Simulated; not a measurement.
**Run report: FeI2, geometry relaxation (part 1 of 2)**

System: FeI2 (P-3m1, 3 atoms in the cell).
Method: DFT PBE, scalar-relativistic, plane waves, PAW, spin-polarised.

The structure derives from an entry of the Crystallography Open Database. Figures and captions count atoms from 1; the log counts them from 0 in places.

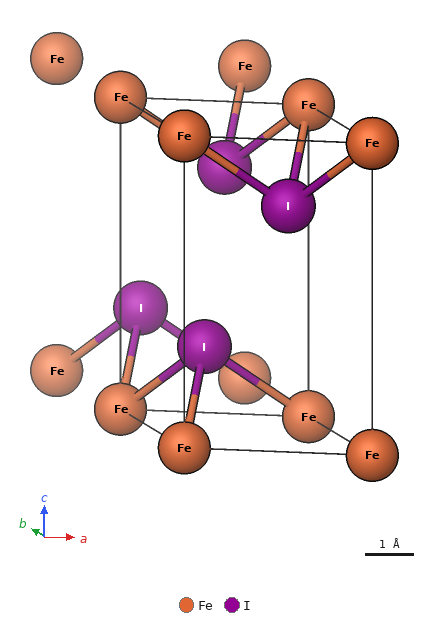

**Figure 1.** The starting structure (ball-and-stick view of the cell of the calculation, repeated 1 × 2 × 1, seen slightly off an axis). An atom can appear more than once, as a periodic image. Near neighbours in the periodic cell (some may lie outside the picture): Fe has 6 I at 2.88 Å; I has 3 Fe at 2.88 Å.

## Input file
```yaml
crystal:
  lattice:
    - [4.0399994571, 0.0, 0.0]
    - [-2.0199997286, 3.4987421611, 0.0]
    - [0.0, 0.0, 6.7500009966]
  atoms:
    - { symbol: Fe, position: [0.0, 0.0, 0.0], spin: 3.82 }
    - { symbol: I, position: [0.3333333333, 0.6666666667, 0.25] }
    - { symbol: I, position: [0.6666666667, 0.3333333333, 0.75] }
basis:
  ecutwfc: 420
  ecutrho_ratio: 4
kpoints:
  mp_grid: { grid: [10, 10, 6] }
hamiltonian:
  xc: pbe
scf:
  occupations: { method: gaussian, width: 0.05 }
  lower_state_search: "off"
output:
  forces: true
  stress: true
  eigenvalues: true
  populations: true
magnetization:
  spin_polarized: true
relax:
  f_tol: 0.02
  max_steps: 40
  cell: { stress_tol: 0.2, fix: [volume] }
checkpoint:
  read: start.run
  write: ck
  compress: false
  write_wavefunctions: false
  write_every: 100000
```

Hardware: 4 threads of Intel Xeon (Granite Rapids), 32 GiB of memory available, shared host.

Run as:
```bash
dft run input.yaml --threads 4 --pin off --max-ram 9216MiB --backend cpu --events-out ev --progress --plain --runs-dir out
```

## The program's output
```
Warning: checkpoint.read: spin seed differs: saved a3a5d16c3e81…, current c1c4d12eab85…; the loaded state replaces the seed-built initial guess (but the starting_ns of a DFT+U solve that opens without the state's occupation matrices), so the run may converge into the producing seed's basin, or, where the symmetry group that follows from this deck's starting moments and starting_ns does not hold the saved magnetisation, lose that magnetisation at its first build. Where atoms have moved since the state was saved, this difference can also decide whether moments are moved with them. A self-consistent run of this deck without the state starts from its starting moments and, under a DFT+U term, its starting_ns
Engine: dft, x86_64-unknown-linux-gnu
Pseudopotentials: kind: paw
Pseudopotential: Fe, paw, valence charge 16, recommended cutoff 420 eV (normal), Fe.paw
Pseudopotential: I, paw, valence charge 17, recommended cutoff 420 eV (normal), I.paw
Functional definition: PBE
  parameter kappa = 0.804
  parameter beta = 0.06672455060314922
  exchange = pbe_x(kappa = kappa, mu = beta*pi^2/3)
  correlation = pbe_c(beta = beta)
Crystal: 3 atoms, lattice volume = 95.411 Å³
Basis set: ecut = 420 eV, 1883 PW (Γ), exchange–correlation on 60×60×96 points (8 copies of the dense FFT grid, shifted against one another)
Bands: 33, of which v1, the nominal top of the filled ones, is band 25 counted from 1 (24 counted from 0)
Symmetry: 12 space group operations
Space group: P-3m1 (ITA 164), of the structure as read, at distance tolerance 4.6e-5 Å
Magnetic group: BNS 164.85 (UNI 1315), of the structure as read, at distance tolerance 4.6e-5 Å
k-points: 72 of 600
Non-local potential: Fe, projectors of the file, l = 0: 3, l = 1: 2, l = 2: 3, l = 3: 1
Non-local potential: I, projectors of the file, l = 0: 2, l = 1: 2, l = 2: 2, l = 3: 2
PAW form: soft (Blöchl's): semilocal exchange-correlation on the pseudo side does not see the compensation charge
PAW one-centre angular grid: Fe, 590 points (default); XC on 64 Gauss nodes
PAW one-centre angular grid: I, 590 points (default); XC on 64 Gauss nodes
Initial density: read from a saved state, or passed on in memory by an earlier SCF of this step, an earlier step, the calling program or the single point that the run made first
Stability of the state it starts from, as read at its close in the collinear treatment: not read negative (Ritz values of 1 − χ₀K, real part plus size of imaginary part, from 0.69 to 1.1, by its mixing steps under the symmetry group of the SCF that read it); its run was given moments
Starting moments: Σ|m| = 3.82 μB on 1 of 3 sites; this step starts from the density that it was given
Initial wavefunctions: pseudopotential atomic-orbital guess
Functional: x = pbe(κ = 0.804, μ = 0.2195149727645171), c = pbe(β = 0.06672455060314922)
iter 1 solved again at ethr=5.40e-7 eV; its pass at ethr=3.10e-3 eV (dr2=2.70e-4 eV) is discarded
SCF iter   1: F=—  HF=-19506.496077 eV  |F-HF|=—  |Δ(HF+E_count)|=         —  Δρ=4.43e-6 (↑1.13e-6 ↓4.43e-6)  dr2=4.56e-8  dr2_m=3.46e-9  M=4.000 μB ∫|m|=4.022 μB  β_m=0.30  ethr=5.40e-7  ⟨swp⟩=3.1  Hψ=33963  notcnv=0
eigensolver tolerance schedule: the retry pair's looser diagonalisation over-reported the residual by 5913.30 of it (diagonalisation noise at an unbounded share of the residual, at the tolerance the schedule requests for it); recorded, not acted on — ethr = c·dr2/N_el stays at c = 1.0e-1
preconditioner: auto → Kerker (q_TF=auto, 2.450 Å⁻¹)  [metal: Δε(μ)=0.008 eV  Ē_g=9.196 eV  σ=0.050 eV  W_gap=0.09  n_scr=22 (ndim 8)  ℏωp=17.8 eV  f_vac=0.080  D(μ)=3.34/eV (n_scr^D=22)]
spin=Collinear: Kerker preconditioning applied to the charge; magnetization (m = ρ↑ − ρ↓) channel mixes plain (no charge-response kernel on spin).
SCF iter   2: F=—  HF=-19506.496074 eV  |F-HF|=—  |Δ(HF+E_count)|=   2.47e-6  Δρ=1.60e-6 (↑1.04e-6 ↓1.60e-6)  dr2=1.31e-8  dr2_m=4.76e-10  M=4.000 μB ∫|m|=4.022 μB  β_m=0.39  ethr=9.12e-11  ⟨swp⟩=8.3  Hψ=20834  notcnv=0
SCF iter   3: F=-19506.496074 eV  HF=-19506.496074 eV  |F-HF|=5.60e-9  |Δ(HF+E_count)|=   4.21e-9  Δρ=9.43e-7 (↑7.68e-7 ↓9.43e-7)  dr2=6.57e-9  dr2_m=7.04e-11  M=4.000 μB ∫|m|=4.022 μB  ethr=2.61e-11  ⟨swp⟩=2.0  Hψ=11128  notcnv=0
SCF 1 converged in 3 iterations: F = -19506.496074 eV  dr2 = 6.57e-9
  greatest PAW one-centre occupation: 1.004 electrons in one spin orbital (limit 2), on the Fe atom at site 0 (counted from 0), in its partial waves of l = 1
relax step   1: F+E_penalty+E_count = -19506.49607422 eV  Δ(F+E_penalty+E_count) = +0.000e0 eV  max|allowed force component| = 5.847e-1 eV/Å  Δτ_max = 0.0000 Å  P = -1.214 GPa  Ω = 95.411 Å³  fix = [volume]  reactions: volume -1.214 GPa  (3 SCF iters, dr2 threshold 1.00e-7 eV, accepted)
Initial density: handed on by an earlier stage of this run
Initial wavefunctions: those handed on with the density
iter 1 solved again at ethr=1.77e-4 eV; its pass at ethr=3.10e-3 eV (dr2=8.83e-2 eV) is discarded
SCF iter   1: F=—  HF=-19506.523077 eV  |F-HF|=—  |Δ(HF+E_count)|=         —  Δρ=6.13e-3 (↑4.66e-3 ↓6.13e-3)  dr2=8.23e-2  dr2_m=6.18e-3  M=4.000 μB ∫|m|=4.014 μB  β_m=0.30  ethr=1.77e-4  ⟨swp⟩=1.6  Hψ=26876  notcnv=0
preconditioner: auto → none  [metal: Δε(μ)=0.009 eV  Ē_g=9.488 eV  σ=0.050 eV  W_gap=0.10  n_scr=22 (ndim 8)  ℏωp=17.8 eV  f_vac=0.162  D(μ)=2.89/eV (n_scr^D=22)]
SCF iter   2: F=—  HF=-19506.504109 eV  |F-HF|=—  |Δ(HF+E_count)|=   1.90e-2  Δρ=3.23e-3 (↑3.22e-3 ↓3.23e-3)  dr2=1.63e-2  dr2_m=2.30e-3  M=4.000 μB ∫|m|=4.015 μB  β_m=0.39  ethr=1.65e-4  ⟨swp⟩=3.3  Hψ=9081  notcnv=0
SCF iter   3: F=—  HF=-19506.502926 eV  |F-HF|=—  |Δ(HF+E_count)|=   1.18e-3  Δρ=2.55e-3 (↑9.91e-4 ↓2.55e-3)  dr2=7.54e-3  dr2_m=1.14e-3  M=4.000 μB ∫|m|=4.014 μB  β_m=0.40  ethr=3.26e-5  ⟨swp⟩=3.0  Hψ=9460  notcnv=0
SCF iter   4: F=—  HF=-19506.503788 eV  |F-HF|=—  |Δ(HF+E_count)|=   8.61e-4  Δρ=1.57e-3 (↑1.18e-3 ↓1.57e-3)  dr2=8.32e-3  dr2_m=8.65e-5  M=4.000 μB ∫|m|=4.015 μB  β_m=0.32  ethr=1.51e-5  ⟨swp⟩=2.1  Hψ=7049  notcnv=0
SCF iter   5: F=—  HF=-19506.502830 eV  |F-HF|=—  |Δ(HF+E_count)|=   9.57e-4  Δρ=5.03e-4 (↑4.04e-4 ↓5.03e-4)  dr2=2.92e-4  dr2_m=5.22e-5  M=4.000 μB ∫|m|=4.015 μB  β_m=0.50  ethr=1.51e-5  ⟨swp⟩=1.8  Hψ=5882  notcnv=0  defer=2
SCF iter   6: F=—  HF=-19506.502978 eV  |F-HF|=—  |Δ(HF+E_count)|=   1.48e-4  Δρ=1.35e-4 (↑7.57e-5 ↓1.35e-4)  dr2=6.00e-6  dr2_m=6.82e-6  M=4.000 μB ∫|m|=4.014 μB  β_m=0.65  ethr=5.84e-7  ⟨swp⟩=2.0  Hψ=6143  notcnv=0  defer=2
SCF iter   7: F=—  HF=-19506.502994 eV  |F-HF|=—  |Δ(HF+E_count)|=   1.53e-5  Δρ=4.22e-5 (↑1.80e-5 ↓4.22e-5)  dr2=9.70e-7  dr2_m=5.30e-7  M=4.000 μB ∫|m|=4.015 μB  β_m=0.70  ethr=1.20e-8  ⟨swp⟩=2.1  Hψ=8104  notcnv=0  defer=2
SCF iter   8: F=-19506.502994 eV  HF=-19506.502994 eV  |F-HF|=3.29e-8  |Δ(HF+E_count)|=   8.09e-7  Δρ=8.73e-6 (↑3.89e-6 ↓8.73e-6)  dr2=2.49e-8  dr2_m=2.35e-8  M=4.000 μB ∫|m|=4.015 μB  ethr=6.00e-10  ⟨swp⟩=8.7  Hψ=22512  notcnv=0
SCF 2 converged in 8 iterations: F = -19506.502994 eV  dr2 = 2.49e-8
relax step   2: F+E_penalty+E_count = -19506.50299446 eV  Δ(F+E_penalty+E_count) = -6.920e-3 eV  max|allowed force component| = 6.305e-1 eV/Å  Δτ_max = 0.1947 Å  P = +2.494 GPa  Ω = 95.411 Å³  energy of the carried Pulay correction = -2.630e-18 eV  fix = [volume]  reactions: volume +2.494 GPa  (8 SCF iters, dr2 threshold 3.00e-7 eV, accepted)
iter 1 solved again at ethr=3.92e-5 eV; its pass at ethr=3.10e-3 eV (dr2=1.96e-2 eV) is discarded
SCF iter   1: F=—  HF=-19506.566003 eV  |F-HF|=—  |Δ(HF+E_count)|=         —  Δρ=3.38e-3 (↑2.72e-3 ↓3.38e-3)  dr2=2.42e-2  dr2_m=1.61e-3  M=4.000 μB ∫|m|=4.018 μB  β_m=0.30  ethr=3.92e-5  ⟨swp⟩=2.5  Hψ=26524  notcnv=0
preconditioner: auto → Kerker (q_TF=auto, 2.450 Å⁻¹)  [metal: Δε(μ)=0.005 eV  Ē_g=9.344 eV  σ=0.050 eV  W_gap=0.06  n_scr=22 (ndim 8)  ℏωp=17.8 eV  f_vac=0.120  D(μ)=3.10/eV (n_scr^D=22)]
spin=Collinear: Kerker preconditioning applied to the charge; magnetization (m = ρ↑ − ρ↓) channel mixes plain (no charge-response kernel on spin).
SCF iter   2: F=—  HF=-19506.562849 eV  |F-HF|=—  |Δ(HF+E_count)|=   3.15e-3  Δρ=2.28e-3 (↑1.81e-3 ↓2.28e-3)  dr2=1.21e-2  dr2_m=8.33e-4  M=4.000 μB ∫|m|=4.018 μB  β_m=0.60  ethr=3.92e-5  ⟨swp⟩=1.0  Hψ=4754  notcnv=0
SCF iter   3: F=—  HF=-19506.560796 eV  |F-HF|=—  |Δ(HF+E_count)|=   2.05e-3  Δρ=6.44e-4 (↑3.42e-4 ↓6.44e-4)  dr2=1.24e-3  dr2_m=4.03e-5  M=4.000 μB ∫|m|=4.019 μB  β_m=0.72  ethr=2.42e-5  ⟨swp⟩=2.0  Hψ=8634  notcnv=0
SCF iter   4: F=—  HF=-19506.560964 eV  |F-HF|=—  |Δ(HF+E_count)|=   1.68e-4  Δρ=7.95e-4 (↑4.94e-4 ↓7.95e-4)  dr2=1.46e-3  dr2_m=3.40e-5  M=4.000 μB ∫|m|=4.019 μB  β_m=0.59  ethr=2.49e-6  ⟨swp⟩=2.0  Hψ=8508  notcnv=0
SCF iter   5: F=—  HF=-19506.560770 eV  |F-HF|=—  |Δ(HF+E_count)|=   1.94e-4  Δρ=1.61e-4 (↑1.20e-4 ↓1.61e-4)  dr2=1.56e-4  dr2_m=4.20e-6  M=4.000 μB ∫|m|=4.019 μB  β_m=0.79  ethr=2.49e-6  ⟨swp⟩=2.0  Hψ=5780  notcnv=0
SCF iter   6: F=—  HF=-19506.560789 eV  |F-HF|=—  |Δ(HF+E_count)|=   1.90e-5  Δρ=8.63e-5 (↑7.69e-5 ↓8.63e-5)  dr2=5.40e-5  dr2_m=1.15e-7  M=4.000 μB ∫|m|=4.019 μB  β_m=0.90  ethr=3.12e-7  ⟨swp⟩=2.4  Hψ=7109  notcnv=0
SCF iter   7: F=—  HF=-19506.560796 eV  |F-HF|=—  |Δ(HF+E_count)|=   6.65e-6  Δρ=2.99e-5 (↑2.17e-5 ↓2.99e-5)  dr2=4.84e-6  dr2_m=6.70e-8  M=4.000 μB ∫|m|=4.019 μB  β_m=0.95  ethr=1.08e-7  ⟨swp⟩=2.0  Hψ=5858  notcnv=0
SCF iter   8: F=—  HF=-19506.560798 eV  |F-HF|=—  |Δ(HF+E_count)|=   1.83e-6  Δρ=1.22e-5 (↑1.22e-5 ↓1.20e-5)  dr2=1.01e-6  dr2_m=5.58e-9  M=4.000 μB ∫|m|=4.019 μB  β_m=0.97  ethr=9.69e-9  ⟨swp⟩=2.0  Hψ=6163  notcnv=0
SCF iter   9: F=-19506.560798 eV  HF=-19506.560798 eV  |F-HF|=1.53e-8  |Δ(HF+E_count)|=   3.41e-7  Δρ=4.97e-6 (↑4.28e-6 ↓4.97e-6)  dr2=1.28e-7  dr2_m=4.84e-10  M=4.000 μB ∫|m|=4.019 μB  ethr=6.00e-10  ⟨swp⟩=6.2  Hψ=19163  notcnv=0
SCF 3 converged in 9 iterations: F = -19506.560798 eV  dr2 = 1.28e-7
relax step   3: F+E_penalty+E_count = -19506.56079796 eV  Δ(F+E_penalty+E_count) = -5.780e-2 eV  max|allowed force component| = 4.586e-2 eV/Å  Δτ_max = 0.0948 Å  P = +0.451 GPa  Ω = 95.411 Å³  energy of the carried Pulay correction = -2.630e-18 eV  fix = [volume]  reactions: volume +0.451 GPa  (9 SCF iters, dr2 threshold 3.00e-7 eV, accepted)
Basis set: ecut = 420 eV, 1907 PW (Γ), exchange–correlation on 60×60×96 points (8 copies of the dense FFT grid, shifted against one another)
iter 1 solved again at ethr=5.86e-7 eV; its pass at ethr=3.10e-3 eV (dr2=2.93e-4 eV) is discarded
SCF iter   1: F=—  HF=-19506.562739 eV  |F-HF|=—  |Δ(HF+E_count)|=         —  Δρ=5.16e-4 (↑3.12e-4 ↓5.16e-4)  dr2=2.99e-4  dr2_m=5.39e-5  M=4.000 μB ∫|m|=4.019 μB  β_m=0.30  ethr=5.86e-7  ⟨swp⟩=2.3  Hψ=28787  notcnv=0
preconditioner: auto → Kerker (q_TF=auto, 2.450 Å⁻¹)  [metal: Δε(μ)=0.017 eV  Ē_g=9.363 eV  σ=0.050 eV  W_gap=0.19  n_scr=22 (ndim 8)  ℏωp=17.8 eV  f_vac=0.127  D(μ)=2.96/eV (n_scr^D=22)]
spin=Collinear: Kerker preconditioning applied to the charge; magnetization (m = ρ↑ − ρ↓) channel mixes plain (no charge-response kernel on spin).
SCF iter   2: F=—  HF=-19506.562733 eV  |F-HF|=—  |Δ(HF+E_count)|=   5.54e-6  Δρ=3.35e-4 (↑2.22e-4 ↓3.35e-4)  dr2=1.35e-4  dr2_m=2.30e-5  M=4.000 μB ∫|m|=4.019 μB  β_m=0.57  ethr=5.86e-7  ⟨swp⟩=1.0  Hψ=4752  notcnv=0
SCF iter   3: F=—  HF=-19506.562755 eV  |F-HF|=—  |Δ(HF+E_count)|=   2.15e-5  Δρ=1.19e-4 (↑6.33e-5 ↓1.19e-4)  dr2=2.68e-5  dr2_m=1.73e-6  M=4.000 μB ∫|m|=4.019 μB  β_m=0.55  ethr=2.69e-7  ⟨swp⟩=2.0  Hψ=7857  notcnv=0
SCF iter   4: F=—  HF=-19506.562757 eV  |F-HF|=—  |Δ(HF+E_count)|=   2.20e-6  Δρ=7.48e-5 (↑3.82e-5 ↓7.48e-5)  dr2=4.76e-6  dr2_m=7.46e-7  M=4.000 μB ∫|m|=4.019 μB  β_m=0.78  ethr=5.37e-8  ⟨swp⟩=2.0  Hψ=5745  notcnv=0
SCF iter   5: F=—  HF=-19506.562760 eV  |F-HF|=—  |Δ(HF+E_count)|=   2.76e-6  Δρ=2.22e-5 (↑8.74e-6 ↓2.22e-5)  dr2=5.96e-7  dr2_m=1.03e-7  M=4.000 μB ∫|m|=4.020 μB  β_m=0.89  ethr=9.52e-9  ⟨swp⟩=2.0  Hψ=8077  notcnv=0
SCF iter   6: F=—  HF=-19506.562760 eV  |F-HF|=—  |Δ(HF+E_count)|=   3.90e-7  Δρ=9.34e-6 (↑3.79e-6 ↓9.34e-6)  dr2=2.04e-7  dr2_m=1.08e-8  M=4.000 μB ∫|m|=4.020 μB  β_m=0.94  ethr=4.04e-10  ⟨swp⟩=6.1  Hψ=20146  notcnv=0
SCF iter   7: F=-19506.562760 eV  HF=-19506.562760 eV  |F-HF|=1.22e-8  |Δ(HF+E_count)|=   2.19e-8  Δρ=1.42e-6 (↑1.41e-6 ↓1.42e-6)  dr2=2.80e-8  dr2_m=7.21e-11  M=4.000 μB ∫|m|=4.020 μB  ethr=4.04e-10  ⟨swp⟩=4.6  Hψ=15637  notcnv=0
SCF 4 converged in 7 iterations: F = -19506.562760 eV  dr2 = 2.80e-8
relax step   4: F+E_penalty+E_count = -19506.56276017 eV  Δ(F+E_penalty+E_count) = -1.962e-3 eV  max|allowed force component| = 1.105e-2 eV/Å  Δτ_max = 0.0101 Å  P = +0.654 GPa  Ω = 95.411 Å³  energy of the carried Pulay correction = -2.630e-18 eV  fix = [volume]  reactions: volume +0.654 GPa  (7 SCF iters, dr2 threshold 2.02e-7 eV, accepted)
Basis set: ecut = 420 eV, 1907 PW (Γ), exchange–correlation on 54×54×96 points (8 copies of the dense FFT grid, shifted against one another)
Initial wavefunctions: pseudopotential atomic-orbital guess (no wavefunctions were taken with the density)
iter 1 solved again at ethr=5.32e-7 eV; its pass at ethr=3.10e-3 eV (dr2=2.66e-4 eV) is discarded
```

The PBE fixed-volume relaxation behind this (3 atoms in its input) took 18 s on 4 threads of Intel Xeon 6975P-C (Granite Rapids). The machine was shared, so the time is rough. The program was a development build.
